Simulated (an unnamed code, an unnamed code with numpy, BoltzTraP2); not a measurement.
# BaS: band edges, effective masses and transport, part 2 of 2

Wanted: the gap, valleys, effective masses and constant-relaxation-time transport of BaS.

unnamed code; DFT PBE, scalar-relativistic, plane waves, PAW.

So far, gap on the ground-state mesh (eV): step 2 (a first look on a coarse mesh) 2.21; step 3 (relaxation) 2.23; step 5 (band mesh and path) 2.23. The relaxed cell has a = 6.429 Å (conventional setting).

### Step 6. Curvature at the band edges

The curvature is taken from levels at small steps around each extremum, in 13 directions and at two step lengths.

Input file input.yaml:

```yaml
crystal:
  lattice:
    - [0.0, 3.2143927454, 3.2143927454]
    - [3.2143927454, 0.0, 3.2143927454]
    - [3.2143927454, 3.2143927454, 0.0]
  atoms:
    - { symbol: Ba, position: [0.0, 0.0, 0.0] }
    - { symbol: S, position: [0.5, 0.5, 0.5] }
kpoints:
  mp_grid: { grid: [8, 8, 8] }
hamiltonian:
  xc: pbe
scf:
  occupations: { method: gaussian, width: 0.01 }
  n_extra_bands: 8
output:
  eigenvalues: true
  eigenstates:
    kpoints:
      - [0.0, -0.5, -0.5]
      - [0.0, -0.495907308, -0.495907308]
      - [0.004092692, -0.5, -0.495907308]
      - [0.004092692, -0.495907308, -0.5]
      - [0.00289397, -0.49710603, -0.49421206]
      - [-0.00289397, -0.49710603, -0.5]
      - [0.00289397, -0.49421206, -0.49710603]
      - [-0.00289397, -0.5, -0.49710603]
      [... 151 more points cut here ...]
checkpoint:
  read: start.run
  write: ck
  compress: false
  write_wavefunctions: false
  write_every: 100000
```

Run with:

```console
dft run input.yaml --threads 2 --pin off --max-ram 5120MiB --backend cpu --events-out ev --progress --plain --runs-dir out
```

Numbers of over 12 decimals in the logs are rounded to 6 here.

Output:

```text
[...]
Crystal: 2 atoms, lattice volume = 66.424 Å³
Basis set: ecut = 420 eV, 1291 PW (Γ)
Bands: 16, of which v1, the nominal top of the filled ones, is band 8 counted from 1 (7 counted from 0)
Symmetry: 48 space group operations
[...]
k-points: 29 of 512
[...]
SCF iter   3: F=-6855.864176 eV  HF=-6855.864176 eV  |F-HF|=5.03e-10  |Δ(HF+E_count)|=   1.23e-9  Δρ=6.85e-7  dr2=5.84e-10  ethr=2.35e-11  ⟨swp⟩=1.0  Hψ=1140  notcnv=0
SCF 1 converged in 3 iterations: F = -6855.864176 eV  dr2 = 5.84e-10
[...]
SCF converged after 3 iterations
Free energy (F): -6855.864176 eV
[...]
Internal energy: -6855.864176 eV  (E = F + TS)
E sigma→0 (E₀):  -6855.864176 eV
Fermi energy:    6.727230 eV
[...]
--- Band table (eV; the first three rows and the last of 29) ---
  k-point 0: bands = [... 4 lower, -4.6532, 5.6104, 5.6104, 5.6104, 9.2022, 9.5695, 9.5695, 9.5695, ... 4 higher]
  k-point 1: bands = [... 4 lower, -4.3623, 5.2299, 5.4255, 5.4255, 9.5268, 9.7851, 9.7851, 9.8009, ... 4 higher]
  k-point 2: bands = [... 4 lower, -3.9257, 4.5360, 5.0520, 5.0520, 9.7183, 10.3920, 10.3920, 10.9621, ... 4 higher]
  k-point 28: bands = [... 4 lower, -4.0603, 4.5801, 5.1745, 5.1745, 9.8892, 9.8892, 11.8777, 12.4448, ... 4 higher]
```

Wall time 3.6 s (2 threads of Intel Xeon Platinum 8259CL at 2.50GHz (Skylake/Cascade Lake), shared host); peak memory 0.4 GiB.

This step gave:

```
gap                             : 2.234 eV
least direct gap at the extrema : 2.350 eV
```

Principal masses from central differences at 0.008 and 0.03 1/Å; none where several bands meet, where no mass tensor could be fitted or where the gap at the point is too small for a parabola. Band extrema:

| band | point | k1 | k2 | k3 | valleys in the zone | degeneracy | E - E_VBM (eV) | direct gap there (eV) | m1 (m_e) | m2 (m_e) | m3 (m_e) | DOS mass of one valley (m_e) | conductivity mass (m_e) | non-parabolicity (1/eV) |
| --- | --- | --- | --- | --- | --- | --- | --- | --- | --- | --- | --- | --- | --- | --- |
| conduction | X | 0 | -0.5 | -0.5 | 3 | 1 | 2.234 | 2.35 | 0.339 | 0.339 | 1.3 | 0.531 | 0.45 | - |
| valence | Γ | 0 | 0 | 0 | 1 | 3 | 0 | 3.592 | - | - | - | - | - | - |
| valence | X | 0 | -0.5 | -0.5 | 3 | 2 | -0.1161 | 2.35 | - | - | - | - | - | - |

Cartesian directions of the cell. Directional masses, by row:

| band | point | branch from the edge | offset from the edge (eV) | m along 100 (m_e) | m along 010 (m_e) | m along 001 (m_e) | m along 110 (m_e) | m along 101 (m_e) | m along 011 (m_e) | m along 111 (m_e) |
| --- | --- | --- | --- | --- | --- | --- | --- | --- | --- | --- |
| conduction | X | 1 | 0 | 1.3 | 0.339 | 0.339 | 0.538 | 0.538 | 0.339 | 0.45 |
| valence | Γ | 1 | 0 | 2.73 | 2.73 | 2.73 | 2.72 | 2.72 | 2.72 | 0.824 |
| valence | Γ | 2 | 0 | 2.73 | 2.73 | 2.73 | 0.612 | 0.612 | 0.612 | 0.824 |
| valence | Γ | 3 | 0 | 0.23 | 0.23 | 0.23 | 0.325 | 0.325 | 0.325 | 0.377 |
| valence | X | 1 | 0 | 8.19 | 1.12 | 1.12 | 1.96 | 1.96 | 0.782 | 1.12 |
| valence | X | 2 | 0 | 8.19 | 0.343 | 0.343 | 0.66 | 0.66 | 0.394 | 0.577 |

Band alignment, in eV, zero at the valence-band maximum:

|  | energy (eV) |
| --- | --- |
| conduction X | 2.23 |
| valence Γ | 0.00 |
| valence Γ | 0.00 |
| valence Γ | 0.00 |
| valence X | -0.12 |
| valence X | -0.12 |

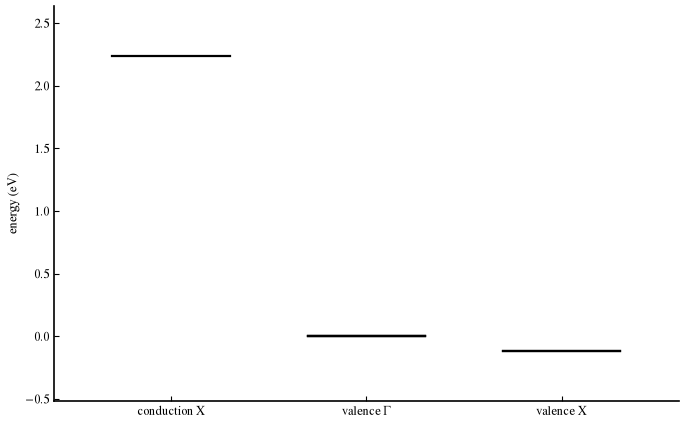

Band alignment.

The refined gap is 2.234 eV, within a few meV of the value on the ground-state mesh. The valence top is threefold here, which spin–orbit coupling would split.

### Step 7. Transport from the interpolated bands

The bands are interpolated by star functions and summed on a fine mesh. With rigid bands and one relaxation time τ, the Seebeck coefficient is free of τ and the conductivities scale with it.

This step: DFT PBE, scalar-relativistic, plane waves, PAW (unnamed code with numpy post-processing).

Numbers from this step:

```
hole density-of-states mass at 300 K     : 2.81 m_e, all valleys
electron density-of-states mass at 300 K : 1.11 m_e, all valleys; rough where light
gap used                                 : 2.234 eV
```

Rigid bands, constant relaxation time; rows that the mesh does not resolve are left out; x, y and z agree. Transport, by row, the first 40 of 48 rows:

| T (K) | doping (cm^-3, + holes) | mu - E_VBM (eV) | S x (uV/K) | sigma/tau x (1/(Ω m s)) | kappa_e/tau x (W/(m K s)) | S² sigma/tau x (W/(m K² s)) | R_H, B along z (cm³/C) | Lorenz number (1e-8 V²/K²) | conductivity mass (m_e) | minority/majority carriers | mean S with tau ~ 1/DOS (uV/K) |
| --- | --- | --- | --- | --- | --- | --- | --- | --- | --- | --- | --- |
| 300 | -1.00e21 | 2.547 | -34.4 | 5.66e19 | 4.05e14 | 6.68e10 | -0.00561 | 2.39 | 0.498 | 2.00e-44 | -20.9 |
| 300 | -3.00e20 | 2.374 | -72.4 | 1.78e19 | 1.20e14 | 9.31e10 | -0.0186 | 2.25 | 0.476 | 5.20e-41 | -47.8 |
| 300 | -1.00e20 | 2.294 | -133.6 | 6.04e18 | 3.70e13 | 1.08e11 | -0.056 | 2.04 | 0.466 | 3.40e-39 | -99.8 |
| 300 | -3.00e19 | 2.243 | -222.6 | 1.82e18 | 1.04e13 | 9.02e10 | -0.186 | 1.91 | 0.465 | 8.20e-38 | -182.5 |
| 300 | -1.00e19 | 2.209 | -312.5 | 6.07e17 | 3.39e12 | 5.93e10 | -0.559 | 1.86 | 0.464 | 9.30e-37 | -269.4 |
| 300 | -3.00e18 | 2.175 | -414.5 | 1.82e17 | 1.01e12 | 3.13e10 | -1.86 | 1.85 | 0.464 | 1.10e-35 | -370.1 |
| 300 | -1.00e18 | 2.147 | -508.7 | 6.07e16 | 3.36e11 | 1.57e10 | -5.59 | 1.84 | 0.464 | 1.00e-34 | -463.8 |
| 300 | -1.00e17 | 2.087 | -706.9 | 6.07e15 | 3.35e10 | 3.03e9 | -55.9 | 1.84 | 0.464 | 1.00e-32 | -661.8 |
| 300 | 1.00e17 | 0.183 | 856.4 | 3.16e15 | 2.16e10 | 2.32e9 | 45.6 | 2.27 | 0.892 | 1.00e-32 | 777 |
| 300 | 1.00e18 | 0.1234 | 658.1 | 3.16e16 | 2.16e11 | 1.37e10 | 4.56 | 2.28 | 0.892 | 1.00e-34 | 578.7 |
| 300 | 3.00e18 | 0.0949 | 563.6 | 9.47e16 | 6.47e11 | 3.01e10 | 1.52 | 2.28 | 0.892 | 1.20e-35 | 484.3 |
| 300 | 1.00e19 | 0.0633 | 460.5 | 3.16e17 | 2.16e12 | 6.69e10 | 0.454 | 2.28 | 0.893 | 1.00e-36 | 381.6 |
| 300 | 3.00e19 | 0.0338 | 367.6 | 9.46e17 | 6.51e12 | 1.28e11 | 0.15 | 2.29 | 0.894 | 1.10e-37 | 289.5 |
| 300 | 1.00e20 | -0.0013 | 269.8 | 3.14e18 | 2.20e13 | 2.28e11 | 0.0437 | 2.34 | 0.898 | 8.40e-39 | 193.1 |
| 300 | 3.00e20 | -0.0398 | 190.9 | 9.27e18 | 6.79e13 | 3.38e11 | 0.0138 | 2.44 | 0.912 | 6.30e-40 | 111.9 |
| 300 | 1.00e21 | -0.0962 | 132.2 | 2.92e19 | 2.16e14 | 5.10e11 | 0.00385 | 2.47 | 0.966 | 2.10e-41 | 40.5 |
| 600 | -1.00e21 | 2.54 | -67 | 5.62e19 | 7.62e14 | 2.52e11 | -0.00561 | 2.26 | 0.501 | 2.30e-22 | -42.6 |
| 600 | -3.00e20 | 2.359 | -130.5 | 1.75e19 | 2.17e14 | 2.99e11 | -0.0187 | 2.06 | 0.482 | 2.60e-20 | -95.2 |
| 600 | -1.00e20 | 2.263 | -209.5 | 5.94e18 | 6.86e13 | 2.60e11 | -0.056 | 1.93 | 0.475 | 5.00e-19 | -167.9 |
| 600 | -3.00e19 | 2.186 | -307.2 | 1.79e18 | 2.00e13 | 1.69e11 | -0.187 | 1.86 | 0.472 | 7.30e-18 | -262.7 |
| 600 | -1.00e19 | 2.125 | -400.1 | 5.97e17 | 6.61e12 | 9.56e10 | -0.56 | 1.84 | 0.472 | 7.20e-17 | -354.6 |
| 600 | -3.00e18 | 2.062 | -503.2 | 1.79e17 | 1.98e12 | 4.54e10 | -1.87 | 1.84 | 0.471 | 8.20e-16 | -457.4 |
| 600 | -1.00e18 | 2.004 | -597.7 | 5.98e16 | 6.58e11 | 2.14e10 | -5.6 | 1.84 | 0.471 | 7.40e-15 | -551.8 |
| 600 | -1.00e17 | 1.885 | -796.1 | 5.98e15 | 6.58e10 | 3.79e9 | -56 | 1.83 | 0.471 | 7.50e-13 | -750.1 |
| 600 | 1.00e17 | 0.4412 | 988.2 | 2.79e15 | 3.37e10 | 2.73e9 | 40.7 | 2.01 | 1.01 | 7.50e-13 | 887.1 |
| 600 | 1.00e18 | 0.3221 | 789.8 | 2.79e16 | 3.37e11 | 1.74e10 | 4.07 | 2.01 | 1.01 | 7.50e-15 | 688.8 |
| 600 | 3.00e18 | 0.2653 | 695.2 | 8.38e16 | 1.01e12 | 4.05e10 | 1.36 | 2.01 | 1.01 | 8.30e-16 | 594.2 |
| 600 | 1.00e19 | 0.2029 | 591.6 | 2.79e17 | 3.36e12 | 9.77e10 | 0.407 | 2.01 | 1.01 | 7.40e-17 | 490.7 |
| 600 | 3.00e19 | 0.1456 | 497.5 | 8.37e17 | 1.01e13 | 2.07e11 | 0.135 | 2.01 | 1.01 | 8.20e-18 | 396.7 |
| 600 | 1.00e20 | 0.0817 | 395.6 | 2.78e18 | 3.33e13 | 4.35e11 | 0.0404 | 2 | 1.01 | 7.10e-19 | 295.3 |
| 600 | 3.00e20 | 0.0206 | 305.8 | 8.24e18 | 9.75e13 | 7.71e11 | 0.0133 | 1.97 | 1.03 | 7.30e-20 | 207.2 |
| 600 | 1.00e21 | -0.0547 | 215.3 | 2.65e19 | 3.01e14 | 1.23e12 | 0.0039 | 1.89 | 1.06 | 5.10e-21 | 124.3 |
| 900 | -1.00e21 | 2.528 | -96.4 | 5.57e19 | 1.08e15 | 5.18e11 | -0.00562 | 2.15 | 0.506 | 8.50e-15 | -64.4 |
| 900 | -3.00e20 | 2.332 | -173.5 | 1.73e19 | 3.07e14 | 5.20e11 | -0.0187 | 1.97 | 0.489 | 3.60e-13 | -132.8 |
| 900 | -1.00e20 | 2.215 | -258.8 | 5.83e18 | 9.90e13 | 3.91e11 | -0.0561 | 1.89 | 0.483 | 4.90e-12 | -214.1 |
| 900 | -3.00e19 | 2.11 | -359.1 | 1.76e18 | 2.93e13 | 2.27e11 | -0.187 | 1.85 | 0.481 | 6.30e-11 | -312.6 |
| 900 | -1.00e19 | 2.021 | -452.7 | 5.86e17 | 9.71e12 | 1.20e11 | -0.561 | 1.84 | 0.48 | 5.90e-10 | -405.8 |
| 900 | -3.00e18 | 1.927 | -556.1 | 1.76e17 | 2.91e12 | 5.44e10 | -1.87 | 1.84 | 0.48 | 6.60e-9 | -509 |
| 900 | -1.00e18 | 1.841 | -650.7 | 5.87e16 | 9.69e11 | 2.48e10 | -5.61 | 1.84 | 0.48 | 6.00e-8 | -603.5 |
| 900 | -1.00e17 | 1.662 | -849.1 | 5.87e15 | 9.70e10 | 4.23e9 | -56.1 | 1.84 | 0.48 | 6.00e-6 | -801.8 |

Mean of the diagonal. Seebeck coefficient against p-type doping:

| p-type doping (cm^-3) | 300 K (μV/K) | 600 K (μV/K) | 900 K (μV/K) |
| --- | --- | --- | --- |
| 1.0e17 | 856 | 988 | 1048 |
| 1.0e18 | 658 | 790 | 850 |
| 3.0e18 | 564 | 695 | 755 |
| 1.0e19 | 460 | 592 | 651 |
| 3.0e19 | 368 | 498 | 557 |
| 1.0e20 | 270 | 396 | 454 |
| 3.0e20 | 191 | 306 | 360 |
| 1.0e21 | 132 | 215 | 261 |

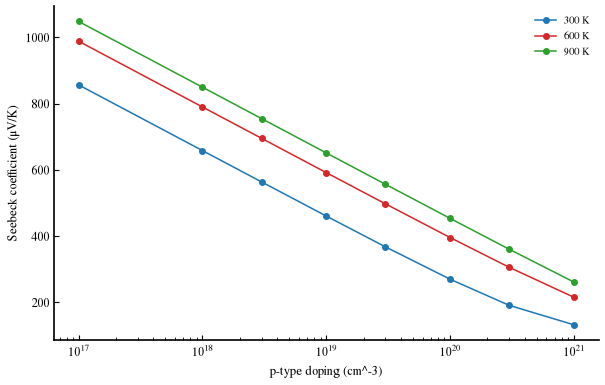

Seebeck coefficient against p-type doping.

The density of states has structure finer than the step of the table below, so its rows give means over 0.25 eV, whole bins alone (the curve runs from -1.5 to 3.72 eV). Peaks (eV: height): -1.220: 3.19, -0.480: 9.91.

Table of density of states by energy, zero at the valence-band maximum; means over each step:

| energy (eV) | density of states (states/eV/cell) |
| --- | --- |
| -1.25 | 2.80 |
| -1.00 | 3.09 |
| -0.75 | 5.53 |
| -0.50 | 6.36 |
| -0.25 | 3.72 |
| 0.00 | 0.330 |
| 0.25 | 0 |
| 0.50 | 0 |
| 0.75 | 0 |
| 1.00 | 0 |
| 1.25 | 0 |
| 1.50 | 0 |
| 1.75 | 0 |
| 2.00 | 0 |
| 2.25 | 0.0777 |
| 2.50 | 0.295 |
| 2.75 | 0.449 |
| 3.00 | 0.592 |
| 3.25 | 0.728 |
| 3.50 | 0.909 |

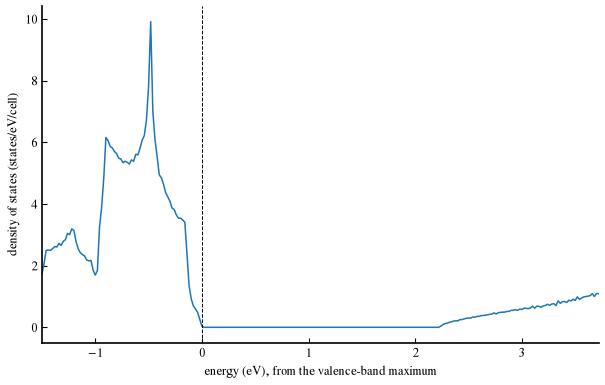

Density of states, plotted against energy.

Settings: bands on 18×18×18 points, 1247 star functions (5 a point), sums on 108×108×108; no shift of the gap.

The thermal density-of-states mass of electrons, 1.1 mₑ, agrees with 1.1 mₑ from the curvature and the valley count.

### Step 8. The same bands in BoltzTraP2

A public code on the same bands checks the own sums.

This step: DFT PBE, scalar-relativistic, plane waves, PAW; rigid bands, constant relaxation time (BoltzTraP2 26.3.1).

Run with:

```console
btp2 -vv -n 2 interpolate -m 5 -e -0.11 -E 0.11 boltztrap.boltztrap
btp2 -vv -n 2 integrate interpolation.bt2 300:1000:300
```

Output:

```text
[... loader messages cut ...]
INFO    │ successfully loaded a VASP calculation
INFO    │ Fermi energy: 0.247221
INFO    │ Number of independent second-order linear response tensors: 1
INFO    │ Nvalence (before BANDANA) = 16.0
INFO    │ BANDANA output
INFO    │ 5 0.139407 0.206179 True
INFO    │ 6 0.170188 0.206179 True
INFO    │ 7 0.170188 0.206179 True
INFO    │ 8 0.288263 0.408361 True
INFO    │ 9 0.348346 0.438913 True
INFO    │ 10 0.351674 0.452892 True
INFO    │ 11 0.351674 0.481642 True
INFO    │ Nvalence (after BANDANA chops off low and high lying bands) = 6.0
INFO    │ there are 195 irreducible k points in the input
INFO    │ 975 irreducible k points have been requested
INFO    │ 48 unique rotations
INFO    │ 46800 total k points in the sphere
INFO    │ 1174 irreducible k points have been generated
INFO    │ the interpolation took 0.497 s
INFO    │ about to save the results to <dir>
INFO    │ saving the results took 0.11 s
INFO    │ successfully loaded a BT2 calculation
INFO    │ Fermi energy: 0.247221
INFO    │ sucessfully loaded interpolation.bt2
INFO    │ rebuilding the bands took 0.938 s
INFO    │ computing the DOS took 0.713 s
INFO    │ smoothing the DOS took 0.000866 s
INFO    │ Temperatures: [300. 600. 900.]
INFO    │ Fermi level from DFT: 0.247221
INFO    │ Refined Fermi level: 0.247251
INFO    │ Intrinsic chemical potential for each T: [0.24725117 0.24725117 0.24725117]
INFO    │ Chemical potentials: [0.16581121 0.16628608 0.16676095 0.16723582 0.16771069 0.16818556
INFO    │  ...
INFO    │ computing the FD moments took 0.305 s
INFO    │ trace output file: interpolation.trace
INFO    │ conductivity/seebeck output file: interpolation.condtens
INFO    │ Hall coefficient output file: interpolation.halltens
INFO    │ JSON output file: interpolation.btj
```

Run time: 7.3 s. Hardware: 2 threads; peak memory 0.46 GiB; 8.5 s of CPU time.

Resolved: 1.6 or more steps of the interpolation mesh to the thermal or Fermi wavevector, and some 400 points in the thermal shell; interpolated between the rows of .condtens and .halltens to the stated doping; x, y and z agree. Transport, by row:

| T (K) | doping (cm^-3, + holes) | mu - E_VBM (eV) | S x (uV/K) | sigma/tau x (1/(Ω m s)) | kappa_e/tau x (W/(m K s)) | R_H xyz, B along z (cm³/C) | resolved by the mesh |
| --- | --- | --- | --- | --- | --- | --- | --- |
| 300 | -1.00e21 | 2.546 | -35.7 | 5.64e19 | 4.04e14 | -0.00562 | yes |
| 300 | -3.00e20 | 2.374 | -75 | 1.80e19 | 1.19e14 | -0.0184 | no |
| 300 | -1.00e20 | 2.294 | -132.6 | 6.03e18 | 3.75e13 | -0.0561 | no |
| 300 | -3.00e19 | 2.243 | -221.9 | 1.82e18 | 1.05e13 | -0.186 | yes |
| 300 | -1.00e19 | 2.209 | -311.1 | 6.09e17 | 3.43e12 | -0.557 | yes |
| 300 | -1.00e18 | 2.146 | -506.8 | 6.11e16 | 3.40e11 | -5.55 | yes |
| 300 | 1.00e18 | 0.1231 | 658.3 | 3.18e16 | 2.14e11 | 4.43 | yes |
| 300 | 1.00e19 | 0.063 | 460.8 | 3.18e17 | 2.15e12 | 0.441 | yes |
| 300 | 3.00e19 | 0.0334 | 367.9 | 9.53e17 | 6.49e12 | 0.145 | yes |
| 300 | 1.00e20 | -0.0017 | 269.7 | 3.17e18 | 2.20e13 | 0.0425 | yes |
| 300 | 3.00e20 | -0.04 | 190.2 | 9.33e18 | 6.81e13 | 0.0137 | yes |
| 300 | 1.00e21 | -0.0962 | 132.3 | 2.91e19 | 2.16e14 | 0.0039 | yes |
| 600 | -1.00e21 | 2.54 | -67.1 | 5.61e19 | 7.62e14 | -0.00562 | yes |
| 600 | -3.00e20 | 2.359 | -130.8 | 1.76e19 | 2.16e14 | -0.0186 | yes |
| 600 | -1.00e20 | 2.263 | -209.9 | 5.94e18 | 6.88e13 | -0.0559 | yes |
| 600 | -3.00e19 | 2.186 | -307.3 | 1.79e18 | 2.01e13 | -0.186 | yes |
| 600 | -1.00e19 | 2.125 | -400.1 | 5.98e17 | 6.65e12 | -0.559 | yes |
| 600 | -1.00e18 | 2.004 | -597.7 | 5.99e16 | 6.61e11 | -5.59 | yes |
| 600 | 1.00e18 | 0.322 | 789.6 | 2.80e16 | 3.36e11 | 4.05 | yes |
| 600 | 1.00e19 | 0.2027 | 591.5 | 2.80e17 | 3.37e12 | 0.405 | yes |
| 600 | 3.00e19 | 0.1455 | 497.4 | 8.38e17 | 1.01e13 | 0.135 | yes |
| 600 | 1.00e20 | 0.0816 | 395.5 | 2.78e18 | 3.33e13 | 0.0403 | yes |
| 600 | 3.00e20 | 0.0205 | 305.8 | 8.25e18 | 9.76e13 | 0.0133 | yes |
| 600 | 1.00e21 | -0.0548 | 215.4 | 2.66e19 | 3.01e14 | 0.00391 | yes |
| 900 | -1.00e21 | 2.528 | -96.2 | 5.56e19 | 1.08e15 | -0.00562 | yes |
| 900 | -3.00e20 | 2.332 | -173.3 | 1.73e19 | 3.06e14 | -0.0187 | yes |
| 900 | -1.00e20 | 2.215 | -258.8 | 5.84e18 | 9.88e13 | -0.056 | yes |
| 900 | -3.00e19 | 2.11 | -359.1 | 1.76e18 | 2.92e13 | -0.187 | yes |
| 900 | -1.00e19 | 2.021 | -452.7 | 5.88e17 | 9.70e12 | -0.56 | yes |
| 900 | -1.00e18 | 1.841 | -650.7 | 5.88e16 | 9.65e11 | -5.6 | yes |
| 900 | 1.00e18 | 0.5514 | 849.4 | 2.46e16 | 3.43e11 | 3.99 | yes |
| 900 | 1.00e19 | 0.3727 | 651.1 | 2.46e17 | 3.44e12 | 0.399 | yes |
| 900 | 3.00e19 | 0.2872 | 556.6 | 7.38e17 | 1.03e13 | 0.133 | yes |
| 900 | 1.00e20 | 0.1928 | 453.4 | 2.45e18 | 3.42e13 | 0.0398 | yes |
| 900 | 3.00e20 | 0.1049 | 360.3 | 7.30e18 | 1.01e14 | 0.0132 | yes |
| 900 | 1.00e21 | 0.0025 | 261.2 | 2.38e19 | 3.24e14 | 0.00393 | yes |

Where its mesh resolves the carriers it lies within 2 µV/K of the own sums, in the mean over directions.

### Step 9. Outcome

```json
{
 "gap": "2.234 eV, indirect",
 "valence-band maximum": "Γ",
 "conduction-band minimum": "X",
 "electron masses (mₑ)": "0.339, 0.339, 1.3",
 "electron valleys": "3",
 "hole masses along [100], from the top branch down (mₑ)": "2.73, 2.73, 0.23",
 "hole masses along [111], from the top branch down (mₑ)": "0.824, 0.824, 0.377",
 "Seebeck coefficient at 300 K, n-type 1e19 cm⁻³ (x, y, z)": "-312, -312, -312 µV/K",
 "Seebeck coefficient at 300 K, p-type 1e19 cm⁻³ (x, y, z)": "460, 460, 460 µV/K"
}
```

What this shows: BaS has an indirect gap of 2.23 eV at this level, from Γ to X, with conductivity masses of 0.45 mₑ (from the curvature) for electrons and 0.89 mₑ (thermal average) for holes. The conduction valley is strongly anisotropic: its heaviest mass is 3.8 times its lightest. The valence top is 3-fold degenerate, so holes have several branches whose masses depend on direction. Spin–orbit coupling, left out here, would split a branch off, which lowers the hole density of states and the p-type Seebeck coefficient. At 1e20 cm⁻³ and 300 K the power factor over τ is larger for holes, by a factor of 2.1; equal relaxation times are assumed, which favours heavy bands. BoltzTraP2 and the finer own interpolation differ by 0 µV/K in the median over 34 shared points, 2 at most. Between 1e17 and 1e18 cm⁻³ the Seebeck coefficient of holes falls by 198 µV/K, the (k/e) ln 10 = 198 µV/K a decade of a non-degenerate gas. At 300 K and 1e18 cm⁻³ the holes give a Lorenz number of 2.28e-8 V²/K², against 1.86e-8 for one parabolic band: non-parabolic or further bands raise it, and so does an edge that the interpolation resolves poorly, so the value is rough. Semilocal functionals usually give gaps that are too small, and light masses that are too light along with them. Spin–orbit coupling is left out, which can shift and split bands of the heavier elements.

[Launcher and loader lines and one remark on files are left out of these logs.]

[Logs are printed without paths, hosts, clocks, repeated set-up lines and the standing remarks that a program may print on its own settings, such as how far it seeks lower states.]

[Hosts, paths, dates, database ids (printed as entryN), source tags and the programs' standing remarks are cut or masked in the printed files.]
